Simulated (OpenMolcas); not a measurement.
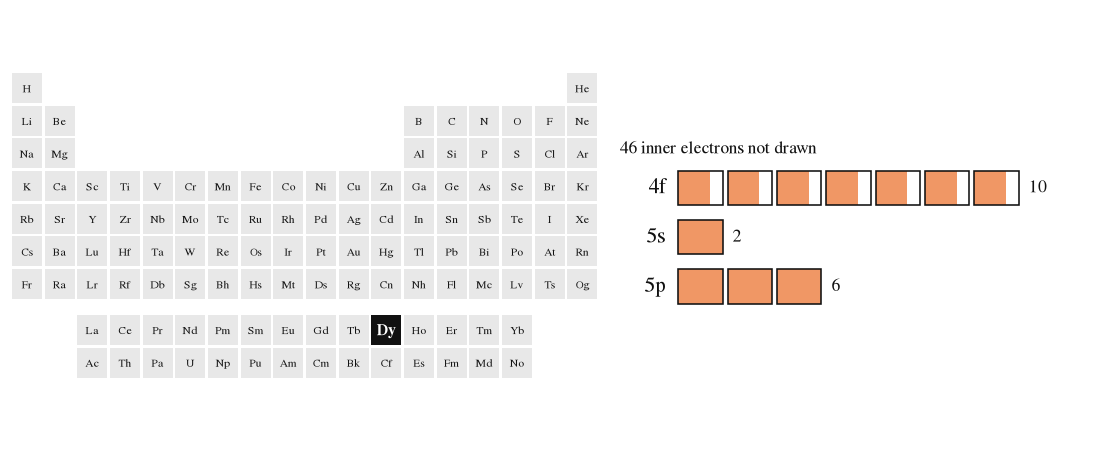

Left, the place of dysprosium in the periodic table; right, the outer shells of the leading configuration of the lowest level: a box for each of the 2l + 1 orbitals, shaded by the share of the shell that is filled, with the electron count at the right.

## Multiconfigurational calculation: Dy²⁺ (part 1 of 2)

- system: Dy²⁺, among 12 point charges of −1.5 e at 2.39 Å, cuboctahedron (Oh), whose field is part of the energies.
- method: state-averaged CASSCF, active space 10 electrons in the shell 4f, basis ANO-RCC-VDZP, DKH2 scalar Hamiltonian, spin-orbit coupling by RASSI with atomic mean-field integrals (OpenMolcas)

**Results in brief**

```tsv
quantity	value
outcome	converged
energy of the lowest spin-free term	−12153.74551 hartree
energy of the lowest spin-orbit level	−12153.77529 hartree
largest spread among components of a term	0.3 cm⁻¹
hardware	1 thread of Arm Neoverse V1, 24 GiB of memory available, shared host
wall time	74 s
```

**Remarks**

Without dynamic correlation the splittings between terms come out too large, often by 20 to 50 %. Caveats: high states of lower spin left out of the spin-orbit mixing; point charges have no covalency; spin-free states above about 42,000 cm⁻¹ are left out of the spin-orbit step.

**Input**
```
&GATEWAY
Coord
1

Dy 0.0 0.0 0.0
Basis=ANO-RCC-VDZP
Group=XYZ
NoMove
AngMom=0.0 0.0 0.0
AMFI
XField
6 Angstrom 0
1.689985 1.689985 0.000000 -1.500000
1.689985 -1.689985 0.000000 -1.500000
0.000000 1.689985 1.689985 -1.500000
0.000000 1.689985 -1.689985 -1.500000
1.689985 0.000000 1.689985 -1.500000
1.689985 0.000000 -1.689985 -1.500000
&SEWARD
&RASSCF
FileOrb=start.orb
Symmetry=1
Spin=5
nActEl=10 0 0
Inactive=15 12
Ras2=0 7
CIRoot=35 35 1
SDav=35
CIMx=300
Iter=120 100
PrWF=0.3
OrbListing=Nothing
MaxOrb=0
>>> COPY $Project.JobIph JOB001
&RASSCF
FileOrb=start.orb
Symmetry=1
Spin=3
nActEl=10 0 0
Inactive=15 12
Ras2=0 7
CIRoot=162 162 1
SDav=210
CIMx=300
Iter=120 100
PrWF=0.3
OrbListing=Nothing
MaxOrb=0
CIOnly
>>> COPY $Project.JobIph JOB002
&RASSCF
FileOrb=start.orb
Symmetry=1
Spin=1
nActEl=10 0 0
Inactive=15 12
Ras2=0 7
CIRoot=162 162 1
SDav=196
CIMx=300
Iter=120 100
PrWF=0.3
OrbListing=Nothing
MaxOrb=0
CIOnly
>>> COPY $Project.JobIph JOB003
&RASSI
NrOfJobIphs=3 32 106 31
1 2 3 4 5 6 7 8 9 10 11 12 13 14 15 16 17 18 19 20 21 22 23 24 25 26 27
28 29 30 31 32
1 2 3 4 5 6 7 8 9 10 11 12 13 14 15 16 17 18 19 20 21 22 23 24 25 26 27
28 29 30 31 32 33 34 35 36 37 38 39 40 41 42 43 44 45 46 47 48 49 50 51
52 53 54 55 56 57 58 59 60 61 62 63 64 65 66 67 68 69 70 71 72 73 74 75
76 77 78 79 80 81 82 83 84 85 86 87 88 89 90 91 92 93 94 95 96 97 98 99
100 101 102 103 104 105 106
1 2 3 4 5 6 7 8 9 10 11 12 13 14 15 16 17 18 19 20 21 22 23 24 25 26 27
28 29 30 31
IphNames
JOB001
JOB002
JOB003
EJob
SpinOrbit
DIPRint=1.0
SOCoupling=1000.0
Subsets=2
Property=9
'ANGMOM' 1 'ANGMOM' 2 'ANGMOM' 3 'MLTPL  1' 1 'MLTPL  1' 2 'MLTPL  1' 3
'AMFI' 1 'AMFI' 2 'AMFI' 3
SOProperty=3
'ANGMOM' 1 'ANGMOM' 2 'ANGMOM' 3
```

The file start.orb holds starting orbitals from an earlier step. A driver script formed the levels outside the program, from RASSI's spin-orbit matrix and the active-space energies, averaged over the components of each term or state.

Launched with:
```bash
OMP_NUM_THREADS=1 MOLCAS_MEM=2252 MOLCAS_PROJECT=a pymolcas a.inp > a.log  # once for each step of the input, in one work folder
```

**Output (extracts)**
```
--- SEWARD ---
Basis set label: DY.ANO-RCC...7S6P4D2F1G.

      Electronic valence basis set:
      ------------------
      Associated Effective Charge  66.000000 au
      Associated Actual Charge     66.000000 au
      Nuclear Model: Point charge

      Shell  nPrim  nBasis  Cartesian Spherical Contaminant
         s      25       7        X
         p      22       6        X
         d      15       4                 X
         f      11       2                 X
         g       4       1                 X
                  Relativistic Douglas-Kroll-Hess integrals:
                    - DKH order of Hamiltonian: 2
                    - DKH order of Properties : 0
                  Atomic mean-field integrals
--- RASSCF ---
Wave function specifications:
      -----------------------------

      Number of closed shell electrons          54
      Number of electrons in active shells      10
      Max number of holes in RAS1 space          0
      Max nr of electrons in RAS3 space          0
      Number of inactive orbitals               27
      Number of active orbitals                  7
      Number of secondary orbitals              34
      Spin quantum number                      2.0
      State symmetry                             1
Orbital specifications:
      -----------------------

      Symmetry species                           1   2
                                                ag  au
      Frozen orbitals                            0   0
      Inactive orbitals                         15  12
      Active orbitals                            0   7
      RAS1 orbitals                              0   0
      RAS2 orbitals                              0   7
      RAS3 orbitals                              0   0
      Secondary orbitals                        21  13
      Deleted orbitals                           0   0
      Number of basis functions                 36  32
      Number of CSFs                            35
      Number of root(s) required                35
      Iter CI   SX   CI       RASSCF       Energy    max ROT     max BLB   max BLB  Level Ln srch  Step   QN
          iter iter root      energy       change     param      element    value   shift minimum  type update
 Nr of preliminary CI iterations:   1
      Total energies have been shifted. Add               -12000.00 au
        1   1   12    0  -153.65462476    0.00E+00  -3.00E-02   16  29 2 -1.13E-01*  0.12   0.00    SX    NO
        2   1   10    0  -153.65129286    3.33E-03* -3.39E-02   18  31 2  1.29E-01*  0.00   0.00    SX    NO
        3   1   10    0  -153.64061914    1.07E-02* -4.15E-02   16  29 2 -1.60E-01*  0.17   0.00    SX    NO
        4   1   10    0  -153.62950042    1.11E-02* -4.94E-02   18  31 2  1.92E-01*  0.00   0.00    SX    NO
        5   1   10    0  -153.61048139    1.90E-02* -3.24E-02   16  29 2 -2.26E-01*  0.23   0.45    SX   YES
        6   1   10    0  -153.66764768   -5.72E-02*  5.84E-03   18  31 2  4.42E-02*  0.00   0.84    QN   YES
        7   1    9    0  -153.66982184   -2.17E-03* -2.32E-03   16  29 2 -5.42E-03*  0.04   0.89    QN   YES
        8   1    8    0  -153.66986050   -3.87E-05* -4.73E-04   16  25 2  3.17E-04*  0.03   1.00    QN   YES
        9   1    7    0  -153.66986083   -3.29E-07*  1.13E-04   18  31 2  5.69E-05   0.03   0.84    QN   YES
       10   1    7    0  -153.66986085   -2.02E-08* -7.28E-06   11  24 2 -7.79E-06   0.03   1.05    QN   YES
       11   1    4    0  -153.66986085   -2.44E-10  -6.97E-07   16  25 2  1.54E-06   0.03   1.10    QN   YES
      Convergence after 11 iterations
       12   1    4    0  -153.66986085   -2.00E-11  -6.97E-07   16  25 2  1.64E-07   0.03   1.10    QN   YES
      Natural orbitals and occupation numbers for root  1
      sym 2:   1.852019   1.766288   1.167865   1.220854   1.147067   1.021079   1.824829
      Natural orbitals and occupation numbers for root  2
      sym 2:   1.823803   1.764961   1.168133   1.851608   1.021854   1.146841   1.222800
      Natural orbitals and occupation numbers for root  3
      sym 2:   1.016851   1.783579   1.200882   1.845313   1.154387   1.157909   1.841078
::    RASSCF root number  1 Total energy: -12153.74550651
::    RASSCF root number  2 Total energy: -12153.74550651
::    RASSCF root number  3 Total energy: -12153.74550651
::    RASSCF root number  4 Total energy: -12153.74490225
::    RASSCF root number  5 Total energy: -12153.74485320
::    RASSCF root number  6 Total energy: -12153.74485320
::    RASSCF root number  7 Total energy: -12153.74485320
::    RASSCF root number  8 Total energy: -12153.74459529
::    RASSCF root number  9 Total energy: -12153.74459529
::    RASSCF root number 10 Total energy: -12153.74388083
::    RASSCF root number 11 Total energy: -12153.74388083
::    RASSCF root number 12 Total energy: -12153.74388083
::    RASSCF root number 13 Total energy: -12153.74326424
::    RASSCF root number 14 Total energy: -12153.67023778
::    RASSCF root number 15 Total energy: -12153.67023778
::    RASSCF root number 16 Total energy: -12153.67023778
::    RASSCF root number 17 Total energy: -12153.66999963
::    RASSCF root number 18 Total energy: -12153.66986832
::    RASSCF root number 19 Total energy: -12153.66944878
::    RASSCF root number 20 Total energy: -12153.66944878
::    RASSCF root number 21 Total energy: -12153.66944878
::    RASSCF root number 22 Total energy: -12153.62878030
::    RASSCF root number 23 Total energy: -12153.62756080
::    RASSCF root number 24 Total energy: -12153.62756080
::    RASSCF root number 25 Total energy: -12153.62756080
::    RASSCF root number 26 Total energy: -12153.62668318
::    RASSCF root number 27 Total energy: -12153.62668318
::    RASSCF root number 28 Total energy: -12153.62645815
::    RASSCF root number 29 Total energy: -12153.62645815
::    RASSCF root number 30 Total energy: -12153.62645815
--- RASSCF ---
Wave function specifications:
      -----------------------------

      Number of closed shell electrons          54
      Number of electrons in active shells      10
      Max number of holes in RAS1 space          0
      Max nr of electrons in RAS3 space          0
      Number of inactive orbitals               27
      Number of active orbitals                  7
      Number of secondary orbitals              34
      Spin quantum number                      1.0
      State symmetry                             1
Orbital specifications:
      -----------------------

      Symmetry species                           1   2
                                                ag  au
      Frozen orbitals                            0   0
      Inactive orbitals                         15  12
      Active orbitals                            0   7
      RAS1 orbitals                              0   0
      RAS2 orbitals                              0   7
      RAS3 orbitals                              0   0
      Secondary orbitals                        21  13
      Deleted orbitals                           0   0
      Number of basis functions                 36  32
      Number of CSFs                           210
      Number of root(s) required               162
      Iter CI   SX   CI       RASSCF       Energy    max ROT     max BLB   max BLB  Level Ln srch  Step   QN
          iter iter root      energy       change     param      element    value   shift minimum  type update
 Nr of preliminary CI iterations:   1
        1   1    0    0-12153.56867837    0.00E+00   0.00E+00   18  31 2 -9.08E-03*  0.00   0.00    SX    NO
      Natural orbitals and occupation numbers for root  1
      sym 2:   1.445539   1.460146   1.401079   1.445539   1.401079   1.401079   1.445539
      Natural orbitals and occupation numbers for root  2
      sym 2:   1.420649   1.456417   1.396117   1.423543   1.428075   1.395356   1.479843
      Natural orbitals and occupation numbers for root  3
      sym 2:   1.478217   1.458647   1.419758   1.428863   1.396021   1.396361   1.422133
::    RASSCF root number  1 Total energy: -12153.65612756
::    RASSCF root number  2 Total energy: -12153.65607897
::    RASSCF root number  3 Total energy: -12153.65607897
::    RASSCF root number  4 Total energy: -12153.65607897
::    RASSCF root number  5 Total energy: -12153.65607269
::    RASSCF root number  6 Total energy: -12153.65607269
::    RASSCF root number  7 Total energy: -12153.65607269
::    RASSCF root number  8 Total energy: -12153.65600124
::    RASSCF root number  9 Total energy: -12153.65600124
::    RASSCF root number 10 Total energy: -12153.65590780
::    RASSCF root number 11 Total energy: -12153.65590780
::    RASSCF root number 12 Total energy: -12153.65590780
::    RASSCF root number 13 Total energy: -12153.65577051
::    RASSCF root number 14 Total energy: -12153.65577051
::    RASSCF root number 15 Total energy: -12153.65577051
::    RASSCF root number 16 Total energy: -12153.63154652
::    RASSCF root number 17 Total energy: -12153.63154652
::    RASSCF root number 18 Total energy: -12153.63150843
::    RASSCF root number 19 Total energy: -12153.63150843
::    RASSCF root number 20 Total energy: -12153.63150843
::    RASSCF root number 21 Total energy: -12153.63107501
::    RASSCF root number 22 Total energy: -12153.63107501
::    RASSCF root number 23 Total energy: -12153.63107501
::    RASSCF root number 24 Total energy: -12153.63088677
::    RASSCF root number 25 Total energy: -12153.63088677
::    RASSCF root number 26 Total energy: -12153.63088677
::    RASSCF root number 27 Total energy: -12153.62231579
::    RASSCF root number 28 Total energy: -12153.62194955
::    RASSCF root number 29 Total energy: -12153.62194955
::    RASSCF root number 30 Total energy: -12153.62194955
--- RASSCF ---
Wave function specifications:
      -----------------------------

      Number of closed shell electrons          54
      Number of electrons in active shells      10
      Max number of holes in RAS1 space          0
      Max nr of electrons in RAS3 space          0
      Number of inactive orbitals               27
      Number of active orbitals                  7
      Number of secondary orbitals              34
      Spin quantum number                      0.0
      State symmetry                             1
Orbital specifications:
      -----------------------

      Symmetry species                           1   2
                                                ag  au
      Frozen orbitals                            0   0
      Inactive orbitals                         15  12
      Active orbitals                            0   7
      RAS1 orbitals                              0   0
      RAS2 orbitals                              0   7
      RAS3 orbitals                              0   0
      Secondary orbitals                        21  13
      Deleted orbitals                           0   0
      Number of basis functions                 36  32
      Number of CSFs                           196
      Number of root(s) required               162
      Iter CI   SX   CI       RASSCF       Energy    max ROT     max BLB   max BLB  Level Ln srch  Step   QN
          iter iter root      energy       change     param      element    value   shift minimum  type update
 Nr of preliminary CI iterations:   1
        1   1    0    0-12153.49353392    0.00E+00   0.00E+00   18  31 2 -1.56E-02*  0.00   0.00    SX    NO
      Natural orbitals and occupation numbers for root  1
      sym 2:   1.730616   1.711033   1.206083   1.381571   1.274912   1.115160   1.580625
      Natural orbitals and occupation numbers for root  2
      sym 2:   1.548090   1.711033   1.122577   1.746868   1.191180   1.282379   1.397873
      Natural orbitals and occupation numbers for root  3
      sym 2:   1.813817   1.701181   1.162284   1.423147   1.310455   1.163357   1.425758
::    RASSCF root number  1 Total energy: -12153.60236357
::    RASSCF root number  2 Total energy: -12153.60236357
::    RASSCF root number  3 Total energy: -12153.60231410
::    RASSCF root number  4 Total energy: -12153.60231410
::    RASSCF root number  5 Total energy: -12153.60231410
::    RASSCF root number  6 Total energy: -12153.60176459
::    RASSCF root number  7 Total energy: -12153.60176314
::    RASSCF root number  8 Total energy: -12153.60176314
::    RASSCF root number  9 Total energy: -12153.60176314
::    RASSCF root number 10 Total energy: -12153.60154060
::    RASSCF root number 11 Total energy: -12153.60154060
::    RASSCF root number 12 Total energy: -12153.60154060
::    RASSCF root number 13 Total energy: -12153.60138835
::    RASSCF root number 14 Total energy: -12153.60138835
::    RASSCF root number 15 Total energy: -12153.60105743
::    RASSCF root number 16 Total energy: -12153.60105743
::    RASSCF root number 17 Total energy: -12153.60105743
::    RASSCF root number 18 Total energy: -12153.58604563
::    RASSCF root number 19 Total energy: -12153.58604563
::    RASSCF root number 20 Total energy: -12153.58517656
::    RASSCF root number 21 Total energy: -12153.58517656
::    RASSCF root number 22 Total energy: -12153.58517656
::    RASSCF root number 23 Total energy: -12153.57365928
::    RASSCF root number 24 Total energy: -12153.57365928
::    RASSCF root number 25 Total energy: -12153.57365928
::    RASSCF root number 26 Total energy: -12153.57313261
::    RASSCF root number 27 Total energy: -12153.57313261
::    RASSCF root number 28 Total energy: -12153.57267063
::    RASSCF root number 29 Total energy: -12153.57267063
::    RASSCF root number 30 Total energy: -12153.57267063
```

(Continued in part 2.)
